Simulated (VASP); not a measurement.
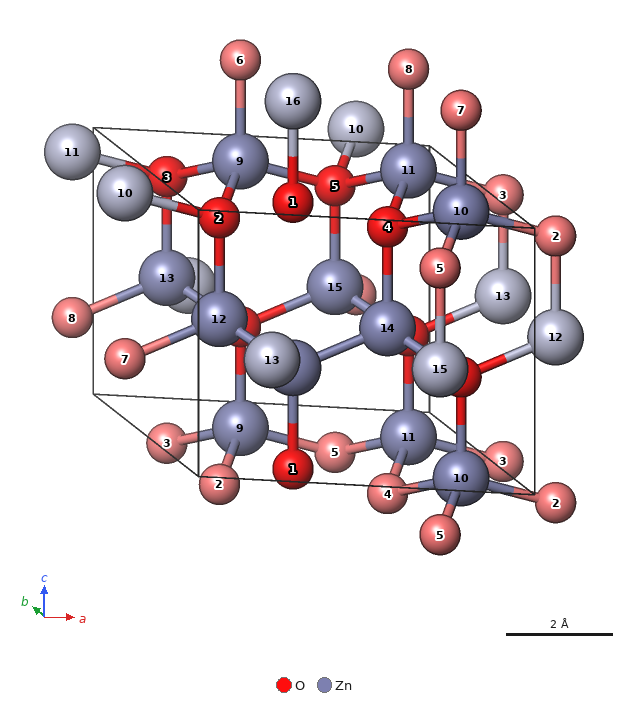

*The structure (ball-and-stick view of the cell of the calculation, seen slightly off an axis; neighbours outside the cell are drawn fainter; atoms are numbered from 1 in the order of the input).*

## Single-point calculation, with input and output: ZnO (part 1 of 2)

- system: ZnO (defect cell, 16 atoms in the cell)
- method: Kohn-Sham DFT of a periodic cell, PBE, VASP PAW PBE potentials, recommended, no spin polarisation (VASP 6.6.1)

The structure derives from an entry of the Crystallography Open Database. It belongs to a series of runs on one base structure; here: grid = ENCUT=350 dk=0.9 cell=2x2x1 ISMEAR=0 SIGMA=0.05 LREAL=Auto EDIFF=1e-06.

OSZICAR:
```
N       E                     dE             d eps       ncg     rms          rms(c)
DAV:   1     0.154391684885E+04    0.15439E+04   -0.53587E+04   640   0.203E+03
DAV:   2     0.217788014742E+03   -0.13261E+04   -0.12805E+04   664   0.551E+02
DAV:   3    -0.502764102461E+02   -0.26806E+03   -0.26021E+03   728   0.220E+02
DAV:   4    -0.696854001872E+02   -0.19409E+02   -0.18792E+02   696   0.637E+01
DAV:   5    -0.700601544978E+02   -0.37475E+00   -0.37365E+00   720   0.872E+00    0.281E+01
RMM:   6    -0.617722419303E+02    0.82879E+01   -0.63964E+01   712   0.280E+01    0.267E+01
RMM:   7    -0.595414204013E+02    0.22308E+01   -0.14216E+01   692   0.178E+01    0.124E+01
RMM:   8    -0.588880828313E+02    0.65334E+00   -0.20646E+00   703   0.496E+00    0.883E+00
RMM:   9    -0.586844034155E+02    0.20368E+00   -0.67423E-01   697   0.387E+00    0.240E+00
RMM:  10    -0.586820714670E+02    0.23319E-02   -0.15857E-01   713   0.194E+00    0.837E-01
RMM:  11    -0.586791876943E+02    0.28838E-02   -0.54021E-02   768   0.944E-01    0.337E-01
RMM:  12    -0.586790367469E+02    0.15095E-03   -0.17553E-02   732   0.454E-01    0.147E-01
RMM:  13    -0.586793597306E+02   -0.32298E-03   -0.36554E-03   731   0.268E-01    0.827E-02
RMM:  14    -0.586793763115E+02   -0.16581E-04   -0.11613E-03   757   0.121E-01    0.268E-02
RMM:  15    -0.586793778789E+02   -0.15674E-05   -0.17492E-04   763   0.436E-02    0.214E-02
RMM:  16    -0.586793855381E+02   -0.76592E-05   -0.97639E-05   728   0.338E-02    0.118E-02
RMM:  17    -0.586793828243E+02    0.27138E-05   -0.15203E-05   626   0.155E-02    0.564E-03
RMM:  18    -0.586793828132E+02    0.11074E-07   -0.10497E-05   616   0.969E-03    0.229E-03
RMM:  19    -0.586793828722E+02   -0.59001E-07   -0.14132E-06   416   0.421E-03
   1 F= -.58679383E+02 E0= -.58678676E+02  d E =-.141396E-02
```

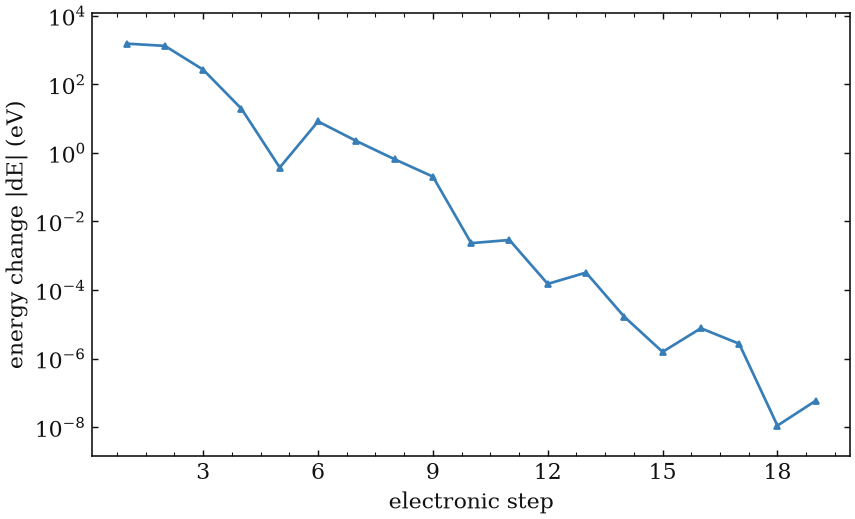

*Convergence of the self-consistent field: energy change |dE| against the electronic step.*

It takes 19 electronic steps. The density is held fixed in the first few steps, and dE rises again when its update begins.

Parts of OUTCAR:
```
EDIFF = 1E-6
   ENCUT = 350
   GGA = PE
   ISIF = 2
   ISMEAR = 0
   LASPH = True
   LREAL = Auto
   NELM = 120
   PREC = Accurate

 Found      4 irreducible k-points:

 Following reciprocal coordinates:
            Coordinates               Weight
  0.000000  0.000000  0.000000      1.000000
  0.500000 -0.000000  0.000000      3.000000
  0.000000  0.000000  0.500000      1.000000
  0.500000 -0.000000  0.500000      3.000000
   k-points           NKPTS =      4   k-points in BZ     NKDIM =      4   number of bands    NBANDS=     80
   number of dos      NEDOS =    301   number of ions     NIONS =     16
   total plane-waves  NPLWV =  51200
   dimension x,y,z NGX =    40 NGY =   40 NGZ =   32
   dimension x,y,z NGXF=    80 NGYF=   80 NGZF=   64
   ions per type =               8   8
   NGX,Y,Z   is equivalent  to a cutoff of  10.23, 10.23, 10.22 a.u.
   NGXF,Y,Z  is equivalent  to a cutoff of  20.47, 20.47, 20.44 a.u.
 SYSTEM =  unknown system
   PREC   = accura    normal or accurate (medium, high low for compatibility)
   ISTART =      0    job   : 0-new  1-cont  2-samecut
   ICHARG =      2    charge: 1-file 2-atom 10-const
   ISPIN  =      1    spin polarized calculation?
   LNONCOLLINEAR =      F non collinear calculations
   LSORBIT =      F    spin-orbit coupling
   LASPH  =      T    aspherical Exc in radial PAW
   ENCUT  =  350.0 eV  25.72 Ry    5.07 a.u.   9.91  9.91  7.94*2*pi/ulx,y,z
   NELM   =    120;   NELMIN=  2; NELMDL= -5     # of ELM steps
   EDIFF  = 0.1E-05   stopping-criterion for ELM
   LREAL  =      T    real-space projection
   EDIFFG = 0.1E-04   stopping-criterion for IOM
   NSW    =      0    number of steps for IOM
   IBRION =     -1    ionic relax: 0-MD 1-quasi-New 2-CG
   NFREE  =      0    steps in history (QN), initial steepest desc. (CG)
   ISIF   =      2    stress and relaxation
   ISYM   =      2    0-nonsym 1-usesym 2-fastsym
   POTIM  = 0.5000    time-step for ionic-motion
   TEBEG  =    0.0;   TEEND  =   0.0 temperature during run
   PSTRESS=    0.0 pullay stress
   NELECT =     144.0000    total number of electrons
   NUPDOWN=      -1.0000    fix difference up-down
   EMIN   =  10.00;   EMAX   =-10.00  energy-range for DOS
   EFERMI =   0.00;   METHOD = LEGACY
   ISMEAR =     0;   SIGMA  =   0.05  broadening in eV -4-tet -1-fermi 0-gaus
   EFERMI_NEDOS =   21; number of points for ismear=-14 and -15
   IALGO  =     68    algorithm
   IMIX   =      4    mixing-type and parameters
     AMIX     =   0.40;   BMIX     =  1.00
     AMIX_MAG =   1.60;   BMIX_MAG =  1.00
  volume/ion in A,a.u.               =      11.90        80.30
  Fermi-wavevector in a.u.,A,eV,Ry     =   1.491574  2.818667 30.270160  2.224794
  Thomas-Fermi vector in A             =   2.604212
   LORBIT       =      0    0 simple, 1 ext, 2 COOP (PROOUT), +10 PAW based schemes
   GGA     = PE    functional components
   LHFCALC =     F    Hartree Fock is set to
   AEXX    =    0.0000 exact exchange contribution
   IVDW    =     0    specifies the selected vdW correction
   LEPSILON=     F    determine dielectric tensor
   LRPA    =     F    only Hartree local field effects (RPA)
 non-spin polarized calculation
 RMM-DIIS sequential band-by-band and
 Gauss-broadening in eV      SIGMA  =   0.05
  energy-cutoff  :      350.00
  volume of cell :      190.39
 maximum number of plane-waves:      2856
 NGX is ok and might be reduce to    40
   NGX = 19   NGY = 19   NGZ = 15

 number of electron     143.9999870 magnetization

 Free energy of the ion-electron system (eV)
  ---------------------------------------------------
  ext. energy  EPLUGINS =         0.00000000
  ---------------------------------------------------
  free energy    TOTEN  =       -58.67938287 eV

  energy without entropy =      -58.67796891  energy(sigma->0) =      -58.67867589

 E-fermi :   2.3720     XC(G=0): -10.9656     alpha+bet : -7.9033

 val. band max:        2.2957569153   @ k =   0.0000   0.0000   0.5000
 cond. band min:       2.4500920577   @ k =   0.0000   0.0000   0.0000
 fundamental gap:      0.1543351424
 Fermi energy:         2.3720239116

 k-point     1 :       0.0000    0.0000    0.0000
  band No.  band energies     occupation
      1     -17.1900      2.00000
      2     -16.6805      2.00000
      3     -16.4681      2.00000
      4     -16.4681      2.00000
      5     -16.0139      2.00000
      6     -15.8087      2.00000
      7     -15.8087      2.00000
      8     -14.5476      2.00000
      9      -6.6205      2.00000
     10      -6.6205      2.00000
     11      -6.2651      2.00000
     12      -6.0668      2.00000
     13      -6.0668      2.00000
     14      -5.3667      2.00000
     15      -5.0677      2.00000
     16      -5.0677      2.00000
     17      -4.9035      2.00000
     18      -4.9035      2.00000
     19      -4.8881      2.00000
     20      -4.8560      2.00000
     21      -4.7091      2.00000
     22      -4.6023      2.00000
     23      -4.6023      2.00000
     24      -4.4306      2.00000
     25      -4.4306      2.00000
     26      -4.4273      2.00000
     27      -4.3774      2.00000
     28      -4.3324      2.00000
     29      -4.3324      2.00000
     30      -4.1993      2.00000
     31      -4.1993      2.00000
     32      -4.0669      2.00000
     33      -3.9043      2.00000
     34      -3.9043      2.00000
     35      -3.8661      2.00000
     36      -3.8151      2.00000
     37      -3.8151      2.00000
     38      -3.7012      2.00000
     39      -3.5946      2.00000
     40      -3.5946      2.00000
     41      -3.5219      2.00000
     42      -3.4529      2.00000
     43      -3.4529      2.00000
     44      -3.2620      2.00000
     45      -3.2620      2.00000
     46      -3.1068      2.00000
     47      -3.0967      2.00000
     48      -3.0967      2.00000
     49      -3.0602      2.00000
     50      -2.8035      2.00000
     51      -2.8035      2.00000
     52      -2.6007      2.00000
     53      -2.5050      2.00000
     54      -2.5050      2.00000
     55      -2.4785      2.00000
     56      -2.1005      2.00000
     57      -1.9818      2.00000
     58      -1.9818      2.00000
     59      -1.3145      2.00000
     60      -1.2521      2.00000
     61      -1.2521      2.00000
     62      -0.4305      2.00000
     63      -0.4305      2.00000
     64      -0.2953      2.00000
     65      -0.0766      2.00000
     66      -0.0766      2.00000
     67       0.3123      2.00000
     68       0.4076      2.00000
     69       0.8913      2.00000
     70       0.8913      2.00000
     71       1.1475      2.00000
     72       2.4501      0.02724
     73       2.4501      0.02723
     74       3.8655      0.00000
     75       4.3811      0.00000
     76       4.3811      0.00000
     77       7.0211      0.00000
     78       7.1390      0.00000
     79       7.1393      0.00000
     80       8.2411      0.00000

 k-point     2 :       0.5000   -0.0000    0.0000
  band No.  band energies     occupation
      1     -16.9929      2.00000
      2     -16.7770      2.00000
      3     -16.5594      2.00000
      4     -16.4722      2.00000
      5     -16.0264      2.00000
      6     -15.8899      2.00000
      7     -15.8082      2.00000
      8     -14.4604      2.00000
      9      -6.6589      2.00000
     10      -6.6201      2.00000
     11      -6.2624      2.00000
     12      -6.0759      2.00000
     13      -6.0162      2.00000
     14      -5.2526      2.00000
     15      -5.1176      2.00000
     16      -5.0357      2.00000
     17      -4.9857      2.00000
     18      -4.9461      2.00000
     19      -4.9008      2.00000
     20      -4.7843      2.00000
     21      -4.7232      2.00000
     22      -4.6502      2.00000
     23      -4.6300      2.00000
     24      -4.5195      2.00000
     25      -4.4568      2.00000
     26      -4.3738      2.00000
     27      -4.3391      2.00000
     28      -4.3271      2.00000
     29      -4.2344      2.00000
     30      -4.1596      2.00000
     31      -4.1278      2.00000
     32      -4.0774      2.00000
     33      -3.9988      2.00000
     34      -3.9939      2.00000
     35      -3.8924      2.00000
     36      -3.8150      2.00000
     37      -3.7261      2.00000
     38      -3.7120      2.00000
     39      -3.6214      2.00000
     40      -3.6063      2.00000
     41      -3.4856      2.00000
     42      -3.4718      2.00000
     43      -3.4455      2.00000
     44      -3.2646      2.00000
     45      -3.2249      2.00000
     46      -3.1942      2.00000
     47      -3.1347      2.00000
     48      -3.1150      2.00000
     49      -3.0067      2.00000
     50      -2.9751      2.00000
     51      -2.8095      2.00000
     52      -2.6554      2.00000
     53      -2.4064      2.00000
     54      -2.3029      2.00000
     55      -2.1210      2.00000
     56      -2.0649      2.00000
     57      -1.7247      2.00000
     58      -1.6425      2.00000
     59      -1.6072      2.00000
     60      -1.2981      2.00000
     61      -0.9385      2.00000
     62      -0.5323      2.00000
     63      -0.5074      2.00000
     64      -0.3848      2.00000
     65      -0.1962      2.00000
     66      -0.1746      2.00000
     67       0.0407      2.00000
     68       0.3657      2.00000
     69       0.5417      2.00000
     70       0.7176      2.00000
     71       1.4759      2.00000
     72       2.1051      2.00000
     73       2.6337      0.00000
     74       2.7668      0.00000
     75       3.8521      0.00000
     76       5.6502      0.00000
     77       6.0378      0.00000
     78       8.2798      0.00000
     79       8.3825      0.00000
     80       8.5608      0.00000
```

Launch command: `mpirun -np 1 vasp_std > vasp.out`.
